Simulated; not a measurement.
## V_O-H in CaO (Fm-3m): charge-transition levels and formation energies

Charge states of V_O-H in CaO (Fm-3m), set against the band edges. Model: a cell of 54 host atoms with 1 O taken out and 1 H put in.

Program: an electronic-structure code. Level of theory: place-levels on r2SCAN runs: charge-transition levels and formation energies with image-charge correction and potential alignment at the atomic sites; PAW set soft_1. Results are calculated unless marked as measured.

## (1) Set-up

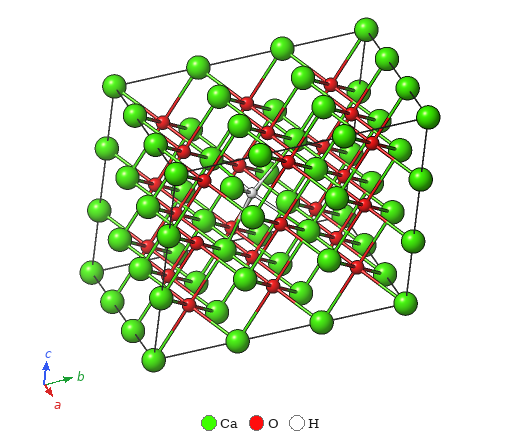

The cell as given, slightly off an axis (calcium green, oxygen red, hydrogen white). Bonds to atoms that aren't drawn are left out. Some periodic images of atoms are drawn too.

The cell holds 54 atoms: 27 Ca, 26 O and 1 H. Cell: a = 10.173 Å, b = 10.173 Å, c = 10.173 Å, α = 60.0°, β = 60.0°, γ = 60.0°. It derives from CaO (space group Fm-3m). Nearest the centre at fractional (0.500, 0.500, 0.500): H54 at 0.70 Å, Ca46 at 2.40 Å, Ca34 at 2.40 Å, Ca50 at 2.40 Å, Ca28 at 2.40 Å, Ca32 at 2.40 Å, Ca44 at 2.40 Å, O22 at 3.39 Å.

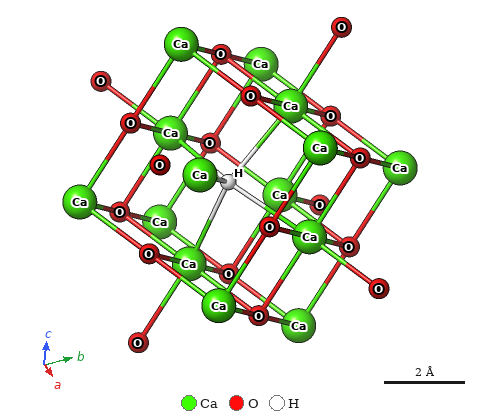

The atoms within 5 Å of the centre. Bonds to atoms that aren't drawn are left out.

The host's dielectric constants go in as inputs: 3.85 for the electrons alone, 16.67 with the ions, computed on the host (DFPT, PBEsol, on the r2SCAN cell), and a cell off the functional's own equilibrium shifts the ionic part.

The cell's shortest repeat is 10.2 Å.

## (2) What was run first

A transition level is the Fermi level at which two charge states cost the same, so each charge needs its own total energy, at its own relaxed structure.

Random displacements of about 0.05 Å break the site symmetry at the start, so that the relaxation can reach a distorted minimum if there is one. Forces are taken at one point at (¼, ¼, ¼). The cell holds 1 electron fewer than the neutral one, with a uniform background that keeps it neutral on the whole.

The sampling was tested on the host first: at the k-points planned (1x1x1 shifted 0.25 0.25 0.25) its energy lies 0.005 eV an atom from the dense-mesh value, under the bound of 0.02 eV set for this test; that bounds the host's error, not the defect's.

One state's input; the others differ in charge, spin, start and seed, and in occupations where the table says so.

The input, qp1.relax/input.yaml:

```yaml
crystal:
  lattice:
    - [0.0, 7.19307716, 7.19307716]
    - [7.19307716, 0.0, 7.19307716]
    - [7.19307716, 7.19307716, 0.0]
  atoms:
    - { symbol: Ca, position: [0.0, 0.0, 0.0] }
    - { symbol: O, position: [0.16666667, 0.16666667, 0.16666667] }
[... 7 atom lines left out ...]
    - { symbol: O, position: [0.16666667, 0.5, 0.5] }
[... 1 atom line left out ...]
    - { symbol: O, position: [0.16666667, 0.5, 0.83333333] }
[... 3 atom lines left out ...]
    - { symbol: O, position: [0.16666667, 0.83333333, 0.5] }
[... 5 atom lines left out ...]
    - { symbol: O, position: [0.5, 0.16666667, 0.5] }
[... 1 atom line left out ...]
    - { symbol: O, position: [0.5, 0.16666667, 0.83333333] }
[... 1 atom line left out ...]
    - { symbol: O, position: [0.5, 0.5, 0.16666667] }
[... 1 atom line left out ...]
    - { symbol: Ca, position: [0.33333333, 0.33333333, 0.66666667] }
    - { symbol: O, position: [0.5, 0.5, 0.83333333] }
[... 1 atom line left out ...]
    - { symbol: O, position: [0.5, 0.83333333, 0.16666667] }
    - { symbol: Ca, position: [0.33333333, 0.66666667, 0.33333333] }
    - { symbol: O, position: [0.5, 0.83333333, 0.5] }
    - { symbol: Ca, position: [0.33333333, 0.66666667, 0.66666667] }
[... 4 atom lines left out ...]
    - { symbol: O, position: [0.83333333, 0.16666667, 0.5] }
[... 3 atom lines left out ...]
    - { symbol: O, position: [0.83333333, 0.5, 0.16666667] }
    - { symbol: Ca, position: [0.66666667, 0.33333333, 0.33333333] }
    - { symbol: O, position: [0.83333333, 0.5, 0.5] }
    - { symbol: Ca, position: [0.66666667, 0.33333333, 0.66666667] }
[... 3 atom lines left out ...]
    - { symbol: Ca, position: [0.66666667, 0.66666667, 0.33333333] }
[... 1 atom line left out ...]
    - { symbol: Ca, position: [0.66666667, 0.66666667, 0.66666667] }
[... 1 atom line left out ...]
    - { symbol: H, position: [0.548786, 0.451214, 0.548786] }
  host:
    repeats: [3, 3, 3]
    atoms:
      - { symbol: Ca, position: [0.0, 0.0, 0.0] }
      - { symbol: O, position: [0.5, 0.5, 0.5] }
total_charge: 1
basis:
  ecutwfc: 500
  xc_grid: 2
hamiltonian:
  xc: r2scan
  pseudopotentials: { kind: paw, paw: { folder: soft_1 } }
kpoints:
  mp_grid: { grid: [1, 1, 1], shift: [0.25, 0.25, 0.25] }
scf:
  occupations: { method: fixed }
  max_iter: 100
output:
  forces: true
  charged_corrections:
    epsilon: 3.85
    static_epsilon: 16.67
    defect_position: [0.5, 0.5, 0.5]
relax:
  f_tol: 0.02
  max_steps: 80
  random_displacement: { amplitude: 0.05, seed: 2492 }
checkpoint:
  write: "../qp1.relax.run"
  compress: false
  write_wavefunctions: true
  write_every: 100000
```

On the command line:

```bash
$ dft run input.yaml --threads 4 --pin off --max-ram 15073MiB --backend cpu --events-out ev --progress --plain --runs-dir out
```

Defect states can disperse in a cell of this size, so the energy is taken again at a 2×2×2 shifted mesh, on the relaxed structure.

The run of this state that the levels use, under r2SCAN:

The input, qp1.point/input.yaml:

```yaml
crystal:
  checkpoint: "../qp1.relax.run"
  host: checkpoint
total_charge: 1
basis:
  ecutwfc: 500
  xc_grid: 2
hamiltonian:
  xc: r2scan
  pseudopotentials: { kind: paw, paw: { folder: soft_1 } }
kpoints:
  mp_grid: { grid: [2, 2, 2], shift: [0.5, 0.5, 0.5] }
scf:
  occupations: { method: fermi_dirac, width: 0.01 }
  max_iter: 100
output:
  forces: true
  eigenvalues: true
  charged_corrections:
    epsilon: 3.85
    static_epsilon: 16.67
    defect_position: [0.5, 0.5, 0.5]
  eigenstates: { localisation: true }
  populations: true
  band_densities: [{ bands: [v1, v1] }, { bands: [c1, c1] }]
  write_density: true
  write_potential: true
  volumetric_format: npy
  elf: true
checkpoint:
  read: "../qp1.relax.run"
  write: "../qp1.point.run"
  compress: false
  write_wavefunctions: false
  write_every: 100000
```

Relaxations under r2SCAN at one point at (¼, ¼, ¼); times on 4 threads of Arm Neoverse V2, shared host:

```tsv
charge	moment (μB)	occupations	outcome	steps	largest displacement against the far atoms (Å)	time
0	1	fixed	converged	7	0.70	4.3 min
+1	0	fixed	converged	6	0.70	80 s
+1	2	fixed	converged	12	0.70	8.3 min
+2	1	fixed	converged	6	0.70	3.5 min
```

Single points under r2SCAN at a 2×2×2 shifted mesh; times on 4 threads of Arm Neoverse V2, shared host:

```tsv
charge	moment (μB)	occupations	outcome	time
0	1	fermi-dirac	converged	3.4 min
+1	0	fermi-dirac	converged	83 s
+1	2	fermi-dirac	converged	4 min
+2	1	fermi-dirac	converged	3.1 min
```

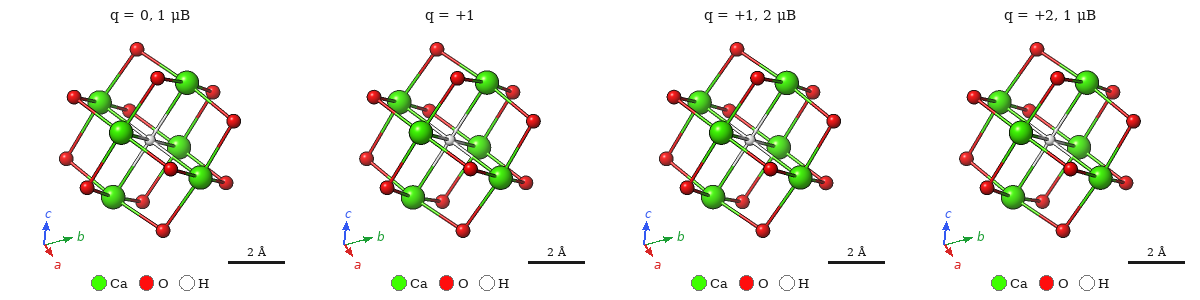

The structures near the centre after relaxation with r2SCAN, by charge.

Distances (Å) from the ideal centre to the nearest atoms after relaxation with r2SCAN:

```tsv
charge	moment (μB)	1.	2.	3.	4.	5.	6.
0	1	H 0.02	Ca 2.47	Ca 2.49	Ca 2.49	Ca 2.49	Ca 2.49
+1	0	H 0.02	Ca 2.48	Ca 2.49	Ca 2.50	Ca 2.50	Ca 2.50
+1	2	H 0.01	Ca 2.47	Ca 2.48	Ca 2.48	Ca 2.49	Ca 2.49
+2	1	H 0.02	Ca 2.48	Ca 2.49	Ca 2.49	Ca 2.49	Ca 2.50
```

## (3) place-levels, r2SCAN

A charged cell interacts with its images and the background, and its potential has another zero than the host's. place-levels removes the first by a point-charge model, screened by the static dielectric constant since the ions have relaxed around the charge, and the second by comparing potentials at atoms far from the defect.

The host is a run of the defect-free crystal in the same cutoffs, grids and k-points, so that basis and sampling errors cancel in part in the differences. The host is run in a cell of 2 atoms on a matching mesh. Its band edges are searched through the zone by a band path, so the gap is smaller than, or equal to, that on the mesh. Chemical potentials are energies per atom of O (O2 molecule) and H (H2 molecule), run with the same functional and cutoff.

The input, levels.point.yaml:

```yaml
host:
  run: host.point.run
states: [q0_M1.point.run, qp1.point.run, qp1_M2.point.run, qp2_M1.point.run]
geometry_from:
  q0_M1.point.run: q0_M1.relax.run
  qp1.point.run: qp1.relax.run
  qp1_M2.point.run: qp1_M2.relax.run
  qp2_M1.point.run: qp2_M1.relax.run
chemical_potentials:
  O:
    energy: -565.989614
    dataset: <sha256 of the dataset>
  H:
    energy: -15.945394
    dataset: "<sha256 of the dataset>"
epsilon: 3.85
static_epsilon: 16.67
vertical:
  - { from: qp1.point.run, to: qp1.point_neutral.run }
  - { from: qp1_M2.point.run, to: qp1_M2.point_neutral.run }
  - { from: qp2_M1.point.run, to: qp2_M1.point_neutral.run }
```

On the command line:

```bash
$ dft place-levels levels.point.yaml -- --threads 4 --pin off --max-ram 15073MiB
```

Numbers of over 12 decimals in the logs are rounded to 6 here.

Log:

```text
[... repeated set-up lines and file paths are left out, and long positions are rounded to six places ...]
(+2/+1) 0.000 eV above the valence edge (-0.366 eV without the band-filling correction), 4.197 eV under the conduction edge
(+1/0) 4.231 eV above the valence edge (+4.337 eV without the band-filling correction), in the conduction band
formation energy of charge +2: +2.386 eV with the Fermi level at the valence edge
formation energy of charge +1: +2.386 eV with the Fermi level at the valence edge
formation energy of charge 0: +6.616 eV with the Fermi level at the valence edge
vertical +1 to 0: no energy, since no alignment is typed
  the change from vertical[0].from (qp1.point.run) to vertical[0].to (qp1.point_neutral.run): by its potential at epsilon 3.85 it is spread over the cell along a vector, with an rms radius of about 6.9 Å (4.0 4.0 4.0 Å across the planes of the cell's [...]
vertical +1 to 0: no energy, since no alignment is typed
  the change from vertical[1].from (qp1_M2.point.run) to vertical[1].to (qp1_M2.point_neutral.run): by its potential at epsilon 3.85 it is spread over the cell along a vector, with an rms radius of about 6.9 Å (4.0 4.0 4.0 Å across the planes of the cell's [...]
vertical +2 to 0: no energy, since no alignment is typed
  the change from vertical[2].from (qp2_M1.point.run) to vertical[2].to (qp2_M1.point_neutral.run): by its potential at epsilon 3.85 it is spread over the cell along a vector, with an rms radius of about 6.9 Å (4.0 4.0 4.0 Å across the planes of the cell's [...]
  edges by r2scan, gap 4.197 eV; the host is sampled to repeats of 20.35 Å
  the defect's cells are sampled to repeats of 20.35 Å, like sampling
  charge +2: -64102.6091 eV with its correction of +0.225 eV, at epsilon 16.67, aligned at sites: -0.1630 eV, mean over 21 atomic sites at or beyond 5.09 Å from the defect at [0.5000, 0.5000, 0.5000], with -0.000000 for the charge's moments and without [...]
  states[3] (qp2_M1.point.run): levels filled in part (TS 0.005 eV): its energy is of no whole electron's
  charge +1: -64095.5381 eV with its correction of +0.072 eV, at epsilon 16.67, aligned at sites: -0.0658 eV, mean over 21 atomic sites at or beyond 5.09 Å from the defect at [0.5000, 0.5000, 0.5000], with -0.000000 for the charge's moments and without [...]
  charge 0: +0.000 eV for its dipole among its images, +0.000 omitted
  states[0] (q0_M1.point.run): levels filled in part (TS 0.002 eV): its energy is of no whole electron's
  charge +1: states[2] (qp1_M2.point.run) stands 4.619 eV higher, with a moment of 2.00 μB against 0.00
  states[2] (qp1_M2.point.run): levels filled in part (TS 0.008 eV): its energy is of no whole electron's
  of states[3] (qp2_M1.point.run): how wide its charge is, is not read beside other atoms or cores, and a band state would take no correction. [...]
  of states[1] (qp1.point.run): how wide its charge is, is not read beside other atoms or cores, and a band state would take no correction. [...]
  of states[0] (q0_M1.point.run): a band-filling correction moves a carrier to the host's band edge, which changes its energy by -0.106 eV; [...]
  of states[2] (qp1_M2.point.run): it parts from the run at its places by a charge that spreads by about 4 Å along one vector (1.4 Å or more is wide), by its potential at epsilon 3.85, taken for that of held ions (one typed too small widens it), where the [...]
  of vertical[0].from (qp1.point.run): it parts from the run at its places by a charge that spreads by about 4 Å along one vector (1.4 Å or more is wide), by its potential at epsilon 3.85, taken for that of held ions (one typed too small widens it), where the [...]
  vertical[0].to (qp1.point_neutral.run): levels filled in part (TS 0.004 eV): its energy is of no whole electron's
  of vertical[0].to (qp1.point_neutral.run): its moments are held at its close (magnetization.spin_locking), by a field of 0.093 eV a Bohr magneton, and its energy and levels are of the state that this holds: a run that lets them go can end lower; [...]
  vertical[1].from (qp1_M2.point.run): levels filled in part (TS 0.008 eV): its energy is of no whole electron's
  of vertical[1].from (qp1_M2.point.run): its moments are held at its close (magnetization.spin_locking), by a field of 2.439 eV a Bohr magneton, and its energy and levels are of the state that this holds: a run that lets them go can end lower; [...]
  vertical[1].to (qp1_M2.point_neutral.run): levels filled in part (TS 0.002 eV): its energy is of no whole electron's
  of vertical[1].to (qp1_M2.point_neutral.run): its moments are held at its close (magnetization.spin_locking), by a field of 0.089 eV a Bohr magneton, and its energy and levels are of the state that this holds: a run that lets them go can end lower; [...]
  vertical[2].from (qp2_M1.point.run): levels filled in part (TS 0.005 eV): its energy is of no whole electron's
  of vertical[2].from (qp2_M1.point.run): stability_check_not_made; [...]
  vertical[2].to (qp2_M1.point_neutral.run): levels filled in part (TS 0.004 eV): its energy is of no whole electron's
  of vertical[2].to (qp2_M1.point_neutral.run): its moments are held at its close (magnetization.spin_locking), by a field of 0.092 eV a Bohr magneton, and its energy and levels are of the state that this holds: a run that lets them go can end lower; [...]
```

Run time: 0.39 s. Hardware: 4 threads of Arm Neoverse V2, shared host.

Levels between the charges placed, in eV above the valence top:

```tsv
	gap (eV)	(+2/+1)	(+1/0)
r2SCAN	4.20	0.00	4.23
```

Corrections by state:

```tsv
charge	moment (μB)	image terms and alignment (eV)	band filling (eV)	ε used	over the lowest of its charge, as the program ranks them, band filling apart (eV)
+2	1.0	0.225	-0.366	16.67	0.000
+1	0.0	0.072	-	16.67	0.000
0	1.0	0.000	-0.106	-	0.000
+1	2.0	0.039	-	16.67	4.619
```

The charged structures listed were also run neutral, and place-levels reads from each pair, by the potential or the spins, how wide the charge is by which they differ; that can be the carrier of either run.

```tsv
charge	rms radius (Å)	spread where it is widest against the cell (Å)	wide from (Å)	reading
+2	6.9	4.01	1.44	wide
+1	6.9	4.01	1.44	wide
```

The neutral runs of these pairs need not share the spin of the lowest neutral state, and very wide values only mean spread over the cell.

From the program's caveats on the states, each cut to its opening words:

- charge +2 (1 μB), +1: how wide its charge is, is not read beside other atoms or cores, and a band state would take no correction
- charge +2 (1 μB): a band-filling correction moves a carrier to the host's band edge, which changes its energy by -0.366 eV
- charge +2 (1 μB), +1, 0 (1 μB), +1 (2 μB): its alignment with the host at atomic sites is doubtful: the cell is too small to show whether the defect's potential has decayed: take a larger one
- charge +2 (1 μB), 0 (1 μB), +1 (2 μB): flagged: stability check not made
- charge 0 (1 μB): a band-filling correction moves a carrier to the host's band edge, which changes its energy by -0.106 eV
- charge 0 (1 μB): its moments are held at its close (magnetization.spin_locking), by a field of 0.090 eV a Bohr magneton, and its energy and levels are of the state that this [...]
- charge +1 (2 μB): it parts from the run at its places by a charge that spreads by about 4 Å along one vector (1.4 Å or more is wide), by its potential at epsilon 3.85, taken for [...]
- charge +1 (2 μB): its moments are held at its close (magnetization.spin_locking), by a field of 2.439 eV a Bohr magneton, and its energy and levels are of the state that this [...]

Chemical potentials of the elements' reference phases, run alike. Formation energies (elemental references), with the Fermi level at the valence top and at the conduction bottom (gap 4.20 eV):

```tsv
charge	at valence top (eV)	at conduction bottom (eV)	correction included (eV)
+2	2.39	10.78	-0.14
+1	2.39	6.58	0.07
0	6.62	6.62	-0.11
```

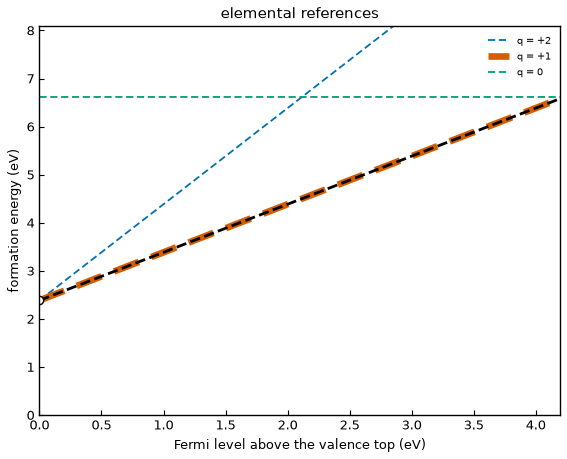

Formation energy against Fermi level; the thick line follows the lowest charge state and circles mark the transition levels.

The charge transition levels (eV, zero at the valence-band top of the host):

```tsv
	conduction bottom	valence top
V_O-H	4.20	0.00
```

```tsv
	level	energy (eV)
V_O-H	(+2/+1)	0.00
V_O-H	(+1/0)	4.23
```

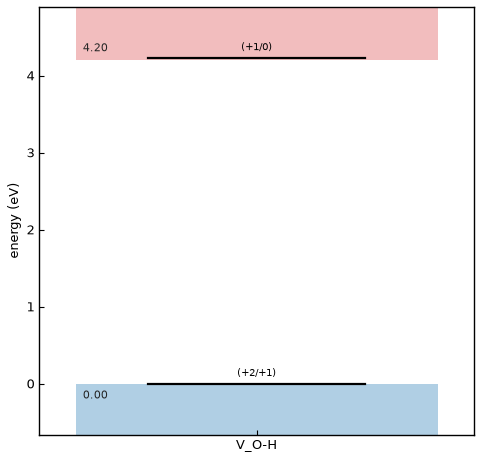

Charge transition levels. Shaded: valence and conduction bands.

## (4) The same at the relaxations' own k-points

The relaxations' own energies give the levels at their sampling, for comparison.

The input, levels.relax_mesh.yaml:

```yaml
host:
  run: host.relax.run
states: [q0_M1.relax.run, qp1.relax.run, qp1_M2.relax.run, qp2_M1.relax.run]
chemical_potentials:
  O:
    energy: -565.989614
    dataset: <sha256 of the dataset>
  H:
    energy: -15.945394
    dataset: "<sha256 of the dataset>"
```

On the command line:

```bash
$ dft place-levels levels.relax_mesh.yaml -- --threads 4 --pin off --max-ram 15073MiB
```

Log:

```text
(+2/+1) 0.006 eV beneath the valence edge (-0.315 eV without the band-filling correction), in the valence band
[...]
formation energy of charge +2: +2.335 eV with the Fermi level at the valence edge
formation energy of charge +1: +2.329 eV with the Fermi level at the valence edge
formation energy of charge 0: +6.553 eV with the Fermi level at the valence edge
  edges by r2scan, gap 4.183 eV; the host is sampled to repeats of 10.17 Å
[... the lines on each state left out ...]
```

It took 0.12 s on 4 threads.

Levels between neighbouring charges, in eV above the valence top:

```tsv
	gap (eV)	(+2/+1)	(+1/0)
one point at (¼, ¼, ¼)	4.18	-0.01	4.22
a 2×2×2 shifted mesh	4.20	0.00	4.23
```

Going from one point at (¼, ¼, ¼) to a 2×2×2 shifted mesh moves formation energies against the elements by up to 0.06 eV; band-filling terms, which differ between samplings, are in these energies.

## (5) Outcome

- gap of the host: 4.20 eV (r2SCAN)
- level (plus 2/plus 1): 0.00 eV above the valence top (-0.37 eV above the valence top without the band-filling term)
- level (plus 1/0): 4.23 eV above the valence top, past the conduction bottom (4.34 eV above the valence top without the band-filling term)
- lowest of the charges placed, just above the valence top (0.02 eV): +1
- lowest of the charges placed, just below the conduction bottom (0.02 eV): +1
- lowest formation energy at mid-gap of the charges run, elemental references: 4.48 eV

What this shows: Of the charges placed (0, +1 and +2), +1 is the lowest from 0.02 eV above the valence top to 0.02 eV below the conduction bottom, a gap of 4.20 eV. Charges below 0 were not placed, so these runs say nothing of levels that involve them. States placed: +2 at 1 μB; +1 at 0 μB and 2 μB; 0 at 1 μB. Other spin states or structures, where not listed, weren't placed. The program finds carriers beyond a band edge of the host and adds a band-filling term at charge 0 (-0.11 eV) and +2 (-0.37 eV); steps to such a charge show no bound level, and a defect level inside a band would be read the same way. H is taken at its element; compounds, which aren't counted here, bound the chemical potentials and would shift these formation energies. Going from one point at (¼, ¼, ¼) to a 2×2×2 shifted mesh moves formation energies against the elements by up to 0.06 eV; band-filling terms, which differ between samplings, are in these energies. The program doubts the alignment of potentials for at least one state, a sign that the cell is small. Keep in mind: r2SCAN makes the gap too small and tends to spread out bound carriers; where a gas molecule sets a chemical potential or the host's formation energy, its binding is uncorrected.

[Logs are printed without paths, hosts, clocks, repeated set-up lines and the standing remarks that a program may print on its own settings, such as how far it seeks lower states.]

[Hosts, paths, dates, database ids (printed as entryN), source tags and the programs' standing remarks are cut or masked in the printed files.]

[Where a table of states has a column of steps, it counts the stored structures, which are thinned; the runs took as many ionic steps or more.]

[A defect's name tells the site on which it was built; relaxed atoms can leave that site.]

[For some hosts the program warned that the k-mesh of the response run may be too coarse for force constants and the static dielectric constant; such warnings are not shown here.]
